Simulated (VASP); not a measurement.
# Converging a slab model of a single sheet of Te2Mo, part 2 of 4

How far does the level below the vacuum of a single sheet of Te2Mo depend on the numerical settings, and how far on the functional?

VASP 6.6.1, plane waves and PAW; the level of theory is named at each step.

So far, highest filled level below the vacuum (eV): step 2 (the base run) 5.00; step 3 (another mesh, mesh points along a 3, k-mesh 3×3×1) 4.84.

## (4) Another mesh, mesh points along a 6, k-mesh 6×6×1

Level of this step: PBEsol, no spin polarisation; plane waves and PAW (Te, Mo) (VASP).

Contents of INCAR:

```
SYSTEM = Te2Mo
PREC = Normal
ENCUT = 350
EDIFF = 1E-06
NELM = 120
ISMEAR = 0
SIGMA = 0.05
LREAL = .FALSE.
ALGO = Normal
GGA = PS
NBANDS = 15
LASPH = .TRUE.
LORBIT = 11
LWAVE = .FALSE.
LCHARG = .FALSE.
KPAR = 4
IDIPOL = 3
LDIPOL = .TRUE.
DIPOL = 0.5 0.5 0.5
LVHAR = .TRUE.
LVACPOTAV = .TRUE.
```

Contents of POSCAR:

```
Te2Mo
1.0
    3.5603917380      0.0000000000      0.0000000000
   -1.7801958690      3.0833896920      0.0000000000
    0.0000000000      0.0000000000     18.5794796398
Te Mo
2 1
Direct
    0.3333333330      0.6666666670      0.5963288450
    0.3333333330      0.6666666670      0.4036711550
    0.6666666670      0.3333333330      0.5000483150
```

Contents of KPOINTS:

```
Automatic mesh
0
Gamma
6 6 1
0 0 0
```

The projector-augmented-wave data sets are Te and Mo (PBE family, release 64).

Started as:

```
$ mpirun -np 4 vasp_std
```

Log:

```text
[banner, memory and clock lines left out]
running    4 mpi-ranks, on    1 nodes
[...]
[... a notice as in an earlier step ...]

 LDA part: xc-table for (Slater+PW92), standard interpolation
 POSCAR, INCAR and KPOINTS ok, starting setup
[...]
entering main loop
       N       E                     dE             d eps       ncg     rms          rms(c)
DAV:   1     0.898350378135E+02    0.89835E+02   -0.49989E+03   210   0.650E+02
DAV:   2    -0.119822548960E+02   -0.10182E+03   -0.94651E+02   318   0.143E+02
DAV:   3    -0.201774044667E+02   -0.81951E+01   -0.80942E+01   280   0.477E+01
DAV:   4    -0.204118609784E+02   -0.23446E+00   -0.23429E+00   292   0.949E+00
[...]
DAV:  21    -0.195970743685E+02   -0.80585E-05   -0.46282E-07   205   0.213E-03    0.626E-04
DAV:  22    -0.195970759565E+02   -0.15880E-05   -0.81137E-08   182   0.978E-04    0.448E-04
DAV:  23    -0.195970763308E+02   -0.37436E-06   -0.16990E-08   168   0.419E-04
 [... a notice as in an earlier step ...]

   1 F= -.19597076E+02 E0= -.19597076E+02  d E =-.582756E-14
```

Elapsed: 3.6 s, on 4 MPI ranks of Intel Xeon 6975P-C (Granite Rapids), shared host; peak memory 0.61 GiB.

From OUTCAR (step 4):

```text
  Total       -1.7948799     -1.7948799     -0.7854667      0.0000000      0.0000000      0.0000000
  in kB      -14.0989321    -14.0989321     -6.1699067      0.0000000      0.0000000      0.0000000
  external PRESSURE =     -11.4559236 kB  Pullay stress =       0.0000000 kB

 POSITION                                       TOTAL-FORCE (eV/Angst)
 -----------------------------------------------------------------------------------
     -0.00000      2.05559     11.07948        -0.000000     -0.000000     -0.195633
     -0.00000      2.05559      7.50000         0.000000     -0.000000      0.214627
      1.78020      1.02780      9.29064        -0.000000      0.000000     -0.018994
 -----------------------------------------------------------------------------------
    total drift:                                0.000001     -0.000000      0.000014

  FREE ENERGIE OF THE ION-ELECTRON SYSTEM (eV)
  ---------------------------------------------------
  free  energy   TOTEN  =       -19.5970763308 eV

  energy  without entropy=      -19.5970763308  energy(sigma->0) =      -19.59707633

[... 1 part as in an earlier step ...]

[... 2 further parts left out ...]
[key lines of the parts left out:]
E-fermi :  -0.4715
```

Against the base run its depth below the vacuum changes by -0.00 eV and the energy by +0.7 meV an atom.

## (5) Another mesh, mesh points along a 12, k-mesh 12×12×1

INCAR is that of step 4.

POSCAR is that of step 4.

Contents of KPOINTS:

```
Automatic mesh
0
Gamma
12 12 1
0 0 0
```

Started as:

```
$ mpirun -np 4 vasp_std
```

Log:

```text
[... set-up lines as in an earlier step ...]
 entering main loop
       N       E                     dE             d eps       ncg     rms          rms(c)
DAV:   1     0.884359932576E+02    0.88436E+02   -0.49457E+03   570   0.652E+02
DAV:   2    -0.123973700191E+02   -0.10083E+03   -0.94510E+02   864   0.138E+02
DAV:   3    -0.202166546967E+02   -0.78193E+01   -0.77316E+01   787   0.465E+01
DAV:   4    -0.204157887518E+02   -0.19913E+00   -0.19894E+00   789   0.889E+00
[...]
DAV:  21    -0.195990641041E+02   -0.85098E-05   -0.50931E-07   563   0.225E-03    0.536E-04
DAV:  22    -0.195990656021E+02   -0.14980E-05   -0.78350E-08   488   0.107E-03    0.472E-04
DAV:  23    -0.195990659971E+02   -0.39501E-06   -0.21162E-08   481   0.475E-04
 [... a notice as in an earlier step ...]

   1 F= -.19599066E+02 E0= -.19599066E+02  d E =-.589140E-11
```

Elapsed: 5 s, on 4 MPI ranks; peak memory 0.69 GiB.

From OUTCAR (step 5):

```text
  Total       -1.7889055     -1.7889055     -0.8048893      0.0000000      0.0000000      0.0000000
  in kB      -14.0520032    -14.0520032     -6.3224732      0.0000000      0.0000000      0.0000000
  external PRESSURE =     -11.4754932 kB  Pullay stress =       0.0000000 kB

 POSITION                                       TOTAL-FORCE (eV/Angst)
 -----------------------------------------------------------------------------------
     -0.00000      2.05559     11.07948        -0.000000     -0.000000     -0.201073
     -0.00000      2.05559      7.50000         0.000000     -0.000000      0.220071
      1.78020      1.02780      9.29064         0.000000      0.000000     -0.018998
 -----------------------------------------------------------------------------------
    total drift:                                0.000001     -0.000000      0.000016

  FREE ENERGIE OF THE ION-ELECTRON SYSTEM (eV)
  ---------------------------------------------------
  free  energy   TOTEN  =       -19.5990659971 eV

  energy  without entropy=      -19.5990659971  energy(sigma->0) =      -19.59906600

[... 1 part as in an earlier step ...]

[... 2 further parts left out ...]
[key lines of the parts left out:]
E-fermi :  -0.5161
```

Against the base run its depth below the vacuum changes by +0.00 eV and the energy by +0.0 meV an atom.

## (6) Comparing the runs

Times are for 4 MPI ranks of Intel Xeon 6975P-C (Granite Rapids), shared host. The series side by side:

| no. | mesh points along a | highest filled level below the vacuum (eV) | energy at zero smearing (eV) | time | memory (GiB) |
| --- | --- | --- | --- | --- | --- |
| 1 | 3 | 4.837 | -19.73 | 2.2 s | 0.41 |
| 2 | 6 | 4.999 | -19.60 | 3.6 s | 0.61 |
| 3 | 12 | 4.999 | -19.60 | 5 s | 0.69 |

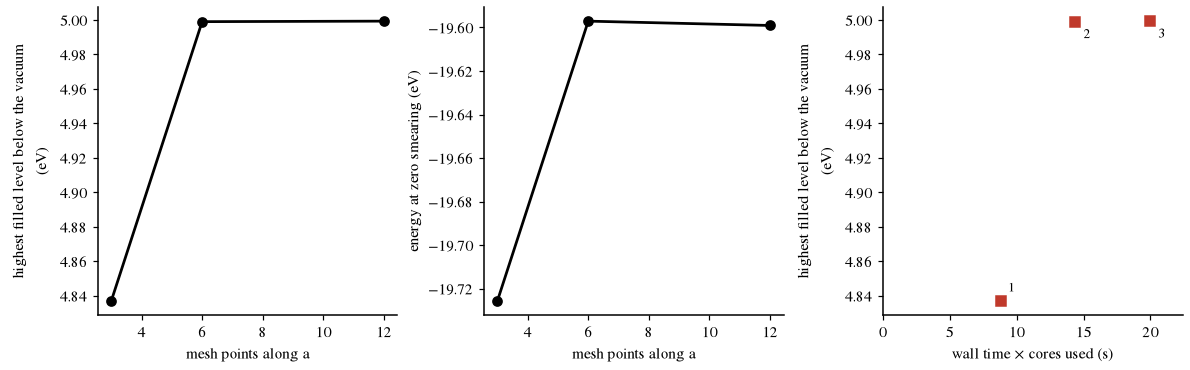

The series as plots; the last panel sets the first result against cost, with the runs numbered as in the table.

## (7) Another vacuum, vacuum width 5

Too little vacuum lets the faces of neighbouring images overlap, and too much only costs plane waves.

INCAR is that of step 5.

Contents of POSCAR:

```
Te2Mo
1.0
    3.5603917380      0.0000000000      0.0000000000
   -1.7801958690      3.0833896920      0.0000000000
    0.0000000000      0.0000000000      8.5794796288
Te Mo
2 1
Direct
    0.3333333330      0.6666666670      0.7086070358
    0.3333333330      0.6666666670      0.2913929642
    0.6666666670      0.3333333330      0.5001046296
```

Contents of KPOINTS:

```
Automatic mesh
0
Gamma
9 9 1
0 0 0
```

Started as:

```
$ mpirun -np 4 vasp_std
```

Log:

```text
[... set-up lines as in an earlier step ...]
 entering main loop
       N       E                     dE             d eps       ncg     rms          rms(c)
DAV:   1     0.607335632020E+02    0.60734E+02   -0.55419E+03   360   0.708E+02
DAV:   2    -0.163588052875E+02   -0.77092E+02   -0.72047E+02   494   0.150E+02
DAV:   3    -0.202430444187E+02   -0.38842E+01   -0.38605E+01   444   0.381E+01
DAV:   4    -0.203231913050E+02   -0.80147E-01   -0.80137E-01   575   0.574E+00
DAV:   5    -0.203235126187E+02   -0.32131E-03   -0.32131E-03   417   0.361E-01    0.158E+01
DAV:   6    -0.198336372819E+02    0.48988E+00   -0.26645E+00   416   0.996E+00    0.640E+00
DAV:   7    -0.196845377748E+02    0.14910E+00   -0.18797E+00   374   0.956E+00    0.487E+00
DAV:   8    -0.195058403037E+02    0.17870E+00   -0.34443E-01   367   0.404E+00    0.105E+00
DAV:   9    -0.195050495482E+02    0.79076E-03   -0.66844E-02   465   0.149E+00    0.415E-01
DAV:  10    -0.195049185589E+02    0.13099E-03   -0.46429E-03   374   0.478E-01    0.135E-01
DAV:  11    -0.195059112422E+02   -0.99268E-03   -0.92579E-04   374   0.182E-01    0.835E-02
DAV:  12    -0.195060195294E+02   -0.10829E-03   -0.10723E-04   430   0.619E-02    0.291E-02
DAV:  13    -0.195061608375E+02   -0.14131E-03   -0.19080E-04   367   0.713E-02    0.309E-02
DAV:  14    -0.195061662736E+02   -0.54361E-05   -0.11289E-05   430   0.232E-02    0.105E-02
DAV:  15    -0.195061664332E+02   -0.15964E-06   -0.22547E-06   397   0.959E-03
 -----------------------------------------------------------------------------
|                                                                             |
|           W    W    AA    RRRRR   N    N  II  N    N   GGGG   !!!           |
|           W    W   A  A   R    R  NN   N  II  NN   N  G    G  !!!           |
|           W    W  A    A  R    R  N N  N  II  N N  N  G       !!!           |
|           W WW W  AAAAAA  RRRRR   N  N N  II  N  N N  G  GGG   !            |
|           WW  WW  A    A  R   R   N   NN  II  N   NN  G    G                |
|           W    W  A    A  R    R  N    N  II  N    N   GGGG   !!!           |
|                                                                             |
|     The minimum charge density times volume of the cell along the axis      |
|     of the dipole correction is larger 1E-1, which could mean that your     |
|     workfunction is not accurate as there is no field free region in        |
|     your cell. Please consider either increasing the size of your cell      |
|     along the dipole correction (vacuum dimension) or perhaps               |
|     increasing the precision of your calculation.                           |
|                                                                             |
 -----------------------------------------------------------------------------

 [... a notice as in an earlier step ...]

   1 F= -.19506166E+02 E0= -.19506166E+02  d E =-.309120E-16
 -----------------------------------------------------------------------------
|                                                                             |
|           W    W    AA    RRRRR   N    N  II  N    N   GGGG   !!!           |
|           W    W   A  A   R    R  NN   N  II  NN   N  G    G  !!!           |
|           W    W  A    A  R    R  N N  N  II  N N  N  G       !!!           |
|           W WW W  AAAAAA  RRRRR   N  N N  II  N  N N  G  GGG   !            |
|           WW  WW  A    A  R   R   N   NN  II  N   NN  G    G                |
|           W    W  A    A  R    R  N    N  II  N    N   GGGG   !!!           |
|                                                                             |
|     The minimum charge density times volume of the cell along the axis      |
|     of the dipole correction is larger 1E-1, which could mean that your     |
|     workfunction is not accurate as there is no field free region in        |
|     your cell. Please consider either increasing the size of your cell      |
|     along the dipole correction (vacuum dimension) or perhaps               |
|     increasing the precision of your calculation.                           |
|                                                                             |
 -----------------------------------------------------------------------------

 [... a notice as in an earlier step ...]
```

Elapsed: 2 s, on 4 MPI ranks; peak memory 0.52 GiB; 6.1 s of CPU time.

From OUTCAR (step 7):

```text
   ENCUT  =  350.0 eV  25.72 Ry    5.07 a.u.   5.43  5.43 13.09*2*pi/ulx,y,z

   NELECT =      18.0000    total number of electrons

 dipolmoment           0.000000      0.000000      0.000155 electrons x Angstroem

 E-fermi :   4.5387

 k-point     1 :       0.0000    0.0000    0.0000
  band No.  band energies     occupation
    ...
      5       2.5793      2.00000
      6       2.9586      2.00000
      7       3.3857      2.00000
      8       3.3857      2.00000
      9       3.7437      2.00000
     10       7.3924      0.00000
     11       7.3924      0.00000
     12       7.6484      0.00000
     13       7.6484      0.00000
     14       8.8026      0.00000
    ...

  Total       -1.9471480     -1.9471480      0.0946194      0.0000000      0.0000000      0.0000000
  in kB      -33.1224457    -33.1224457      1.6095465      0.0000000      0.0000000      0.0000000
  external PRESSURE =     -21.5451150 kB  Pullay stress =       0.0000000 kB

 POSITION                                       TOTAL-FORCE (eV/Angst)
 -----------------------------------------------------------------------------------
     -0.00000      2.05559      6.07948        -0.000000      0.000000     -0.207669
     -0.00000      2.05559      2.50000         0.000000      0.000000      0.227303
      1.78020      1.02780      4.29064         0.000000      0.000000     -0.019634
 -----------------------------------------------------------------------------------
    total drift:                                0.000000     -0.000000     -0.000008

  FREE ENERGIE OF THE ION-ELECTRON SYSTEM (eV)
  ---------------------------------------------------
  free  energy   TOTEN  =       -19.5061664332 eV

  energy  without entropy=      -19.5061664332  energy(sigma->0) =      -19.50616643

[... 3 parts as in an earlier step ...]

[... 13 further parts left out ...]
```

This step gave:

* electronic cycles: 15
* free energy (TOTEN): -19.51 eV
* Fermi energy: 4.539 eV
* dipole moment: 0, 0, 1.55e-4 e·Å
* gap on the k-mesh: 1.061 eV
* least direct gap on the k-mesh: 1.061 eV

Force by atom:

| atom | x (eV/Å) | y (eV/Å) | z (eV/Å) | size |
| --- | --- | --- | --- | --- |
| Te1 | 0.000 | 0.000 | -0.208 | 0.208 |
| Te2 | 0.000 | 0.000 | 0.227 | 0.227 |
| Mo3 | 0.000 | 0.000 | -0.020 | 0.020 |

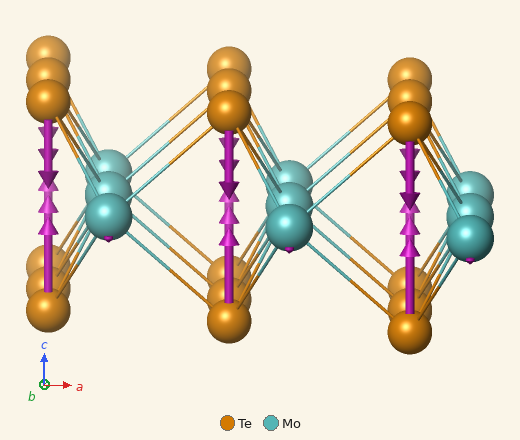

Force as arrows, the longest 0.227 eV/Å. 3×3×1 cells are drawn.

The program found no flat vacuum in this gap and printed no vacuum level, so no level below the vacuum can be given.

## (8) Another vacuum, vacuum width 8

INCAR is that of step 7.

Contents of POSCAR:

```
Te2Mo
1.0
    3.5603917380      0.0000000000      0.0000000000
   -1.7801958690      3.0833896920      0.0000000000
    0.0000000000      0.0000000000     11.5794796288
Te Mo
2 1
Direct
    0.3333333330      0.6666666670      0.6545613336
    0.3333333330      0.6666666670      0.3454386664
    0.6666666670      0.3333333330      0.5000775223
```

KPOINTS is that of step 7.

Started as:

```
$ mpirun -np 4 vasp_std
```

Log:

```text
[... set-up lines as in an earlier step ...]
 entering main loop
       N       E                     dE             d eps       ncg     rms          rms(c)
DAV:   1     0.689492406301E+02    0.68949E+02   -0.53311E+03   360   0.688E+02
DAV:   2    -0.149134952129E+02   -0.83863E+02   -0.79576E+02   465   0.148E+02
DAV:   3    -0.202589546909E+02   -0.53455E+01   -0.52768E+01   472   0.417E+01
DAV:   4    -0.204161510624E+02   -0.15720E+00   -0.15715E+00   532   0.777E+00
[...]
DAV:  15    -0.195973272113E+02   -0.20682E-05   -0.19270E-05   444   0.270E-02    0.211E-02
DAV:  16    -0.195973247778E+02    0.24335E-05   -0.61069E-06   395   0.164E-02    0.305E-03
DAV:  17    -0.195973246878E+02    0.89988E-07   -0.31240E-07   341   0.438E-03
 [... a notice as in an earlier step ...]

   1 F= -.19597325E+02 E0= -.19597325E+02  d E =-.253908E-13
 [... a notice as in an earlier step ...]
```

Wall time 2.4 s (4 MPI ranks); peak memory 0.53 GiB; 8.1 s of CPU time.

Parts of OUTCAR (step 8):

```text
  Total       -1.7988205     -1.7988205     -0.7726835      0.0000000     -0.0000000      0.0000000
  in kB      -22.6716518    -22.6716518     -9.7386101      0.0000000     -0.0000000      0.0000000
  external PRESSURE =     -18.3606379 kB  Pullay stress =       0.0000000 kB

 POSITION                                       TOTAL-FORCE (eV/Angst)
 -----------------------------------------------------------------------------------
     -0.00000      2.05559      7.57948         0.000000     -0.000000     -0.201809
     -0.00000      2.05559      4.00000        -0.000000      0.000000      0.220833
      1.78020      1.02780      5.79064        -0.000000      0.000000     -0.019023
 -----------------------------------------------------------------------------------
    total drift:                                0.000000     -0.000000      0.000011

  FREE ENERGIE OF THE ION-ELECTRON SYSTEM (eV)
  ---------------------------------------------------
  free  energy   TOTEN  =       -19.5973246878 eV

  energy  without entropy=      -19.5973246878  energy(sigma->0) =      -19.59732469

[... 1 part as in an earlier step ...]

[... 2 further parts left out ...]
[key lines of the parts left out:]
E-fermi :   2.1025
```

The program found no flat vacuum in this gap and printed no vacuum level, so no level below the vacuum can be given.

## (9) Another vacuum, vacuum width 24

INCAR is that of step 8.

Contents of POSCAR:

```
Te2Mo
1.0
    3.5603917380      0.0000000000      0.0000000000
   -1.7801958690      3.0833896920      0.0000000000
    0.0000000000      0.0000000000     27.5794796288
Te Mo
2 1
Direct
    0.3333333330      0.6666666670      0.5648938935
    0.3333333330      0.6666666670      0.4351061065
    0.6666666670      0.3333333330      0.5000325484
```

KPOINTS is that of step 8.

Started as:

```
$ mpirun -np 4 vasp_std
```

Log:

```text
[... set-up lines as in an earlier step ...]
 entering main loop
       N       E                     dE             d eps       ncg     rms          rms(c)
DAV:   1     0.102527386017E+03    0.10253E+03   -0.43964E+03   360   0.609E+02
DAV:   2    -0.916547688825E+01   -0.11169E+03   -0.10551E+03   587   0.131E+02
DAV:   3    -0.201341997992E+02   -0.10969E+02   -0.10856E+02   500   0.501E+01
DAV:   4    -0.204106954707E+02   -0.27650E+00   -0.27624E+00   466   0.103E+01
[...]
DAV:  21    -0.195986892539E+02   -0.75988E-05   -0.18892E-07   327   0.165E-03    0.676E-04
DAV:  22    -0.195986928856E+02   -0.36317E-05   -0.10043E-07   334   0.114E-03    0.342E-04
DAV:  23    -0.195986938242E+02   -0.93859E-06   -0.19688E-08   313   0.552E-04
 [... a notice as in an earlier step ...]

   1 F= -.19598694E+02 E0= -.19598694E+02  d E =-.737378E-14
```

Wall time 5.2 s (4 MPI ranks); peak memory 0.75 GiB.

From OUTCAR (step 9):

```text
  Total       -1.7898542     -1.7898542     -0.8047883      0.0000000     -0.0000000      0.0000000
  in kB       -9.4714392     -9.4714392     -4.2587287      0.0000000     -0.0000000      0.0000000
  external PRESSURE =      -7.7338690 kB  Pullay stress =       0.0000000 kB

 POSITION                                       TOTAL-FORCE (eV/Angst)
 -----------------------------------------------------------------------------------
     -0.00000      2.05559     15.57948         0.000000      0.000000     -0.201142
     -0.00000      2.05559     12.00000        -0.000000     -0.000000      0.220162
      1.78020      1.02780     13.79064        -0.000000      0.000000     -0.019020
 -----------------------------------------------------------------------------------
    total drift:                                0.000000     -0.000000     -0.000024

  FREE ENERGIE OF THE ION-ELECTRON SYSTEM (eV)
  ---------------------------------------------------
  free  energy   TOTEN  =       -19.5986938242 eV

  energy  without entropy=      -19.5986938242  energy(sigma->0) =      -19.59869382

[... 1 part as in an earlier step ...]

[... 2 further parts left out ...]
[key lines of the parts left out:]
E-fermi :  -1.8704
```

Against the base run its depth below the vacuum changes by +0.00 eV and the energy by +0.1 meV an atom.

## (10) Side by side

Times are for 4 MPI ranks of Intel Xeon 6975P-C (Granite Rapids), shared host. The runs compared:

| no. | vacuum width | electronic cycles | free energy (TOTEN) (eV) | pressure (GPa) | VBM (eV) | CBM (eV) | time | memory (GiB) |
| --- | --- | --- | --- | --- | --- | --- | --- | --- |
| 1 | 5 | 15 | -19.51 | -2.155 | 4.261 | 5.322 | 2 s | 0.52 |
| 2 | 8 | 17 | -19.60 | -1.836 | 1.857 | 2.900 | 2.4 s | 0.53 |
| 3 | 24 | 23 | -19.60 | -0.7734 | -2.122 | -1.079 | 5.2 s | 0.75 |

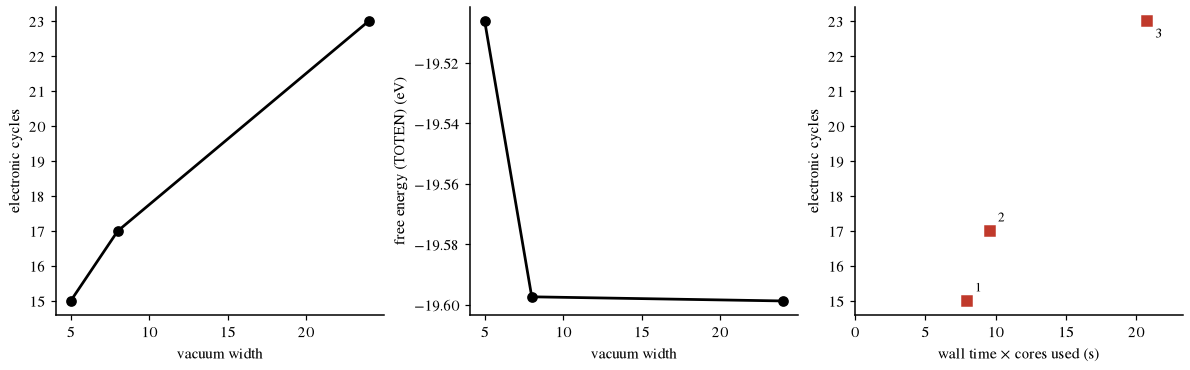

The series as plots; the last panel sets the first result against cost, with the runs numbered as in the table.

(Part 2 of 4 ends here.)

[Lines on the potential files, build, host, timing and source positions are cut from VASP's logs without a mark.]

[Logs are printed without paths, hosts, clocks, repeated set-up lines and the standing remarks that a program may print on its own settings, such as how far it seeks lower states.]

[Hosts, paths, dates, database ids (printed as entryN), source tags and the programs' standing remarks are cut or masked in the printed files.]

[Runs that stopped without an error message from VASP are left out.]

[In band tables of VASP the shares of atoms and orbitals are scaled to a sum of 1 inside the atoms' spheres.]
